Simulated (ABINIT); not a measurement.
# Quasiparticle gap of AlAs (F-43m) in ABINIT

Aim: the G0W0 gap of AlAs (F-43m) on PBE, step by step.

Program: ABINIT 10.8.3. Level of theory: PBE and many-body steps on it, plane waves. Results are calculated unless marked as measured.

**What was measured.**

- Gap 3.018 eV: lowest direct gap at Gamma; earlier measurement quoted from literature, technique not stated; 300 K; bulk crystal (pure AlAs, literature value used as model input) (quoted in “Simultaneous Measurement of Mid-Infrared Refractive Indices in Thin-Film Heterostructures: Methodology and Results for GaAs/AlGaAs”, 2023, arxiv:2301.08293).

## Step 1: Set-up

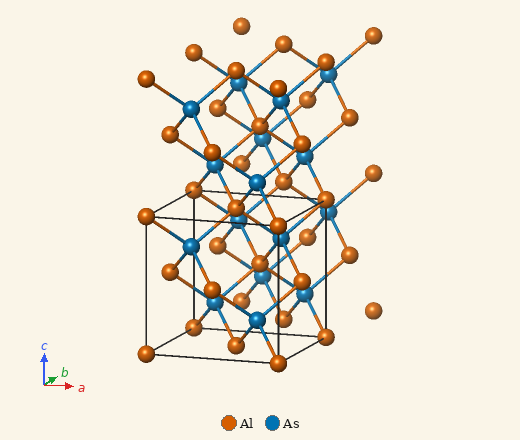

Start, viewed slightly off an axis; aluminium orange, arsenic blue. 1×2×2 cells are drawn. This picture shows the conventional cell, with its axes. Bonds to atoms that aren't drawn are left out. Some periodic images of atoms are drawn too.

The cell and positions come from the Crystallography Open Database and are kept as given unless a step says otherwise.

## Step 2: Ground state

This step: ABINIT 10.8.3; DFT, PBE, plane waves, norm-conserving pseudopotentials.

The ground-state density comes first.

File run.abi:

```
acell 3*1.0 Angstrom
rprim 
  0.000000000000 2.830400000000 2.830400000000
  2.830400000000 0.000000000000 2.830400000000
  2.830400000000 2.830400000000 -0.000000000000
ntypat 2
znucl 13 33
natom 2
typat 1 2
xred 
  0.000000000000 0.000000000000 0.000000000000
  0.250000000000 0.250000000000 0.250000000000
pp_dirpath "pseudos"
pseudos "Al.upf, As.upf"
ecut 38
ngkpt 6 6 6
nshiftk 1
shiftk 0 0 0
kptopt 1
chksymbreak 0
nband 14
occopt 1
tolvrs 1e-10
nstep 60
prtwf 0
optforces 0
optstress 0
indata_prefix "in"
outdata_prefix "out"
tmpdata_prefix "tmp"
```

Command:

```
OMP_NUM_THREADS=1 mpirun -n 4 abinit run.abi > log
```

Numbers of over 12 decimals in the logs are rounded to 6 here.

The program printed:

```text
.Version 10.8.3 of ABINIT. v10.8.2 released Aug 2026.

 Symmetries : space group F-4 3 m (#216); Bravais cF (face-center cubic)
================================================================================
 Values of the parameters that define the memory need of the present run
     intxc =       0    ionmov =       0      iscf =       7    lmnmax =       6
     lnmax =       6     mgfft =      45  mpssoang =       3    mqgrid =    3001
     natom =       2  nloc_mem =       1    nspden =       1   nspinor =       1
    nsppol =       1      nsym =      24    n1xccc =    2501    ntypat =       2
    occopt =       1   xclevel =       2
-    mband =          14        mffmem =           1         mkmem =           4
       mpw =        3455          nfft =       91125          nkpt =          16
================================================================================
  Rough estimation (10% accuracy) of disk space for files :
================================================================================

--------------------------------------------------------------------------------
------------- Echo of variables that govern the present computation ------------
--------------------------------------------------------------------------------
 -outvars: echo values of preprocessed input variables --------
            acell      1.8897261259E+00  1.8897261259E+00  1.8897261259E+00 Bohr

      chksymbreak           0
             ecut      3.80000000E+01 Hartree
-          fftalg         312

              ixc     -101130
              kpt      0.00000000E+00  0.00000000E+00  0.00000000E+00
                       1.66666667E-01  0.00000000E+00  0.00000000E+00
                       3.33333333E-01  0.00000000E+00  0.00000000E+00
                       5.00000000E-01  0.00000000E+00  0.00000000E+00
                       1.66666667E-01  1.66666667E-01  0.00000000E+00
                       3.33333333E-01  1.66666667E-01  0.00000000E+00
                       5.00000000E-01  1.66666667E-01  0.00000000E+00
                      -3.33333333E-01  1.66666667E-01  0.00000000E+00
                      -1.66666667E-01  1.66666667E-01  0.00000000E+00
   [... 5 further rows ...]
                      -3.33333333E-01  3.33333333E-01  1.66666667E-01
                      -3.33333333E-01  5.00000000E-01  1.66666667E-01
         kptrlatt        6    0    0      0    6    0      0    0    6
          kptrlen      4.53850618E+01
P           mkmem           4
            natom           2
            nband          14
            ngfft          45      45      45
             nkpt          16
            nstep          60
             nsym          24
           ntypat           2
              occ      2.000000  2.000000  2.000000  2.000000  2.000000  2.000000
                       2.000000  2.000000  2.000000  0.000000  0.000000  0.000000
                       0.000000  0.000000
        optforces           0
        optstress           0
            prtwf           0
            rprim      0.0000000000E+00  2.8304000000E+00  2.8304000000E+00
[...]
spgroup         216

           tolvrs      1.00000000E-10

             xred      0.0000000000E+00  0.0000000000E+00  0.0000000000E+00
[...]
znucl       13.00000   33.00000

================================================================================

 chkinp: Checking input parameters for consistency.

================================================================================
== DATASET  1 ==================================================================
-   mpi_nproc: 4, omp_nthreads: 1 (-1 if OMP is not activated)

--- !DatasetInfo
iteration_state: {dtset: 1, }
dimensions: {natom: 2, nkpt: 16, mband: 14, nsppol: 1, nspinor: 1, nspden: 1, mpw: 3455, }
cutoff_energies: {ecut:  38.0, pawecutdg:  -1.0, }
electrons: {nelect:   1.80000000E+01, charge:   0.00000000E+00, occopt:   1.00000000E+00, tsmear:   1.00000000E-02, }

 Real(R)+Recip(G) space primitive vectors, cartesian coordinates (Bohr,Bohr^-1):
 R(1)=  0.0000000  5.3486808  5.3486808  G(1)= -0.0934810  0.0934810  0.0934810
 R(2)=  5.3486808  0.0000000  5.3486808  G(2)=  0.0934810 -0.0934810  0.0934810
 R(3)=  5.3486808  5.3486808  0.0000000  G(3)=  0.0934810  0.0934810 -0.0934810
 Unit cell volume ucvol=  3.0603426E+02 bohr^3
 Angles (23,13,12)=  6.00000000E+01  6.00000000E+01  6.00000000E+01 degrees

 getcut: wavevector=  0.0000  0.0000  0.0000  ngfft=  45  45  45
         ecut(hartree)=     38.000   => boxcut(ratio)=   2.09621

--- Pseudopotential description ------------------------------------------------
- Al Generated using ONCVPSP code by D. R. Hamann
- 13.00000   3.00000  171031                  znucl, zion, pspdat
12 -101130 2 -1 1876                          pspcod,pspxc,lmax,lloc,mmax
     nproj     2     2     2
  pspatm : epsatm=    4.08140545
         --- l  ekb(1:nproj) -->
[...]
pspatm: atomic psp has been read  and splines computed

- As Generated using ONCVPSP code by D. R. Hamann
- 33.00000  15.00000  171031                  znucl, zion, pspdat
12 -101130 2 -1 1358                          pspcod,pspxc,lmax,lloc,mmax
     nproj     2     2     2
  pspatm : epsatm=   28.90894544
         --- l  ekb(1:nproj) -->
[...]
2  -10.035573   -4.078419
 pspatm: atomic psp has been read  and splines computed

   5.93826316E+02                                ecore*ucvol(ha*bohr**3)
--------------------------------------------------------------------------------

_setup2: Arith. and geom. avg. npw (full set) are    3419.949    3419.916

================================================================================

--- !BeginCycle
iteration_state: {dtset: 1, }
solver: {iscf: 7, nstep: 60, nline: 4, wfoptalg: 0, }
tolerances: {tolvrs: 1.00E-10, }

     iter   Etot(hartree)      deltaE(h)  residm     vres2
 ETOT  1  -107.14353865173    -1.071E+02 1.630E+00 4.199E+01
 ETOT  2  -108.39873008386    -1.255E+00 4.884E-02 1.474E+02
 ETOT  3  -108.41362755116    -1.490E-02 1.961E-02 3.934E+01
 ETOT  4  -108.41904231986    -5.415E-03 1.251E-03 2.015E-01
 ETOT  5  -108.41905902180    -1.670E-05 2.535E-04 2.506E-02
 ETOT  6  -108.41906182094    -2.799E-06 4.716E-05 1.423E-03
 ETOT  7  -108.41906197788    -1.569E-07 1.532E-05 1.159E-04
 ETOT  8  -108.41906199251    -1.463E-08 1.228E-05 1.699E-06
 ETOT  9  -108.41906199264    -1.289E-10 1.722E-05 4.514E-07
 ETOT 10  -108.41906199270    -5.900E-11 1.078E-05 1.182E-10
 ETOT 11  -108.41906199270    -7.105E-12 2.693E-05 2.892E-12

 At SCF step   11       vres2   =  2.89E-12 < tolvrs=  1.00E-10 =>converged.

--- !ResultsGS
iteration_state: {dtset: 1, }
comment   : Summary of ground state results
lattice_vectors:
- [  0.0000000,   5.3486808,   5.3486808, ]
- [  5.3486808,   0.0000000,   5.3486808, ]
- [  5.3486808,   5.3486808,  -0.0000000, ]
lattice_lengths: [   7.56418,    7.56418,    7.56418, ]
lattice_angles: [ 60.000,  60.000,  60.000, ] # degrees, (23, 13, 12)
lattice_volume:   3.0603426E+02
convergence: {deltae: -7.105E-12, res2:  2.892E-12, residm:  2.693E-05, diffor:  0.000E+00, }
etotal    :  -1.08419062E+02
entropy   :   0.00000000E+00
fermie    :   1.31275568E-01
cartesian_stress_tensor: null
pressure_GPa: null
xred      :
- [  0.0000E+00,   0.0000E+00,   0.0000E+00, Al]
- [  2.5000E-01,   2.5000E-01,   2.5000E-01, As]
cartesian_forces: null
force_length_stats: {min: null, max: null, mean: null, }

 Integrated electronic density in atomic spheres:
 ------------------------------------------------
 Atom  Sphere_radius  Integrated_density
    1        2.00000          0.89570238
    2        2.00000         12.42863373
================================================================================

 ----iterations are completed or convergence reached----

 Mean square residual over all n,k,spin=   13.389E-08; max=  26.933E-06
 reduced coordinates (array xred) for    2 atoms
       0.000000000000      0.000000000000      0.000000000000
       0.250000000000      0.250000000000      0.250000000000
 rms dE/dt=  0.0000E+00; max dE/dt=  0.0000E+00; dE/dt below (all hartree)
    1       0.000000000000      0.000000000000      0.000000000000
    2       0.000000000000      0.000000000000      0.000000000000

 cartesian coordinates (angstrom) at end:
    1      0.000000     0.000000     0.000000
    2      1.415200     1.415200     1.415200
 length scales=  1.889726125908  1.889726125908  1.889726125908 bohr
              =  1.000000000000  1.000000000000  1.000000000000 angstroms
 prteigrs : about to open file out_EIG
 Fermi (or HOMO) energy (hartree) =   0.13128   Average Vxc (hartree)=  -0.34166
 Eigenvalues (hartree) for nkpt=  16  k points:
 kpt#   1, nband= 14, wtk=  0.00463, kpt=  0.0000  0.0000  0.0000 (reduced coord)
  -1.13499   -1.13499   -1.13499   -1.13458   -1.13458   -0.30493    0.13128    0.13128
   0.13128    0.20643    0.28906    0.28906    0.28906    0.46354
 prteigrs : prtvol=0 or 1, do not print more k-points.

--- !EnergyTerms
iteration_state     : {dtset: 1, }
comment             : Components of total free energy in Hartree
kinetic             :  7.70070783171662E+01
hartree             :  3.74612051938251E+01
xc                  : -2.48544970229680E+01
Ewald energy        : -5.35193629854688E+01
psp_core            :  1.94039164300803E+00
local_psp           : -9.46058202986568E+01
non_local_psp       : -5.18480568396099E+01
total_energy        : -1.08419061992704E+02
total_energy_eV     : -2.95023297231043E+03
band_energy         : -1.16694165101506E+01

== END DATASET(S) ==============================================================
================================================================================

 -outvars: echo values of variables after computation  --------
           etotal     -1.0841906199E+02
            nband          14
             nkpt          16
          spgroup         216
 [... the other variables as echoed above ...]

 Calculation completed.
```

Wall time 12 s (4 MPI ranks of Arm Neoverse V1, shared host); peak memory 0.32 GiB.

Numbers from this step:

```
total energy               : -2950.2330 eV
gap                        : 1.436 eV
k of the valence top       : 0, 0, 0
k of the conduction bottom : 0.5, 0.5, 0
least direct gap           : 2.045 eV
```

The gap is indirect, with the least direct gap 0.61 eV higher.

(Continued in part 2 of 3.)

[Paths, hosts, dates, memory and timing lines, banners, echoed tables and standing remarks are left out of the program output.]

[Logs are printed without paths, hosts, clocks, repeated set-up lines and the standing remarks that a program may print on its own settings, such as how far it seeks lower states.]

[Runs of the session that timed out or met a known fault of the program may be left out.]

[Hosts, paths, dates, database ids (printed as entryN), source tags and the programs' standing remarks are cut or masked in the printed files.]

[G0W0 gaps are taken among the corrected bands and points alone; a level outside them can change the order at an edge.]

[Where the unnamed code stands beside ABINIT at settings called matched, ABINIT's density can come from a denser mesh and the files from another edition; pairs whose starting gaps differed by over 0.03 eV were left out, so agreement reads better than it is.]
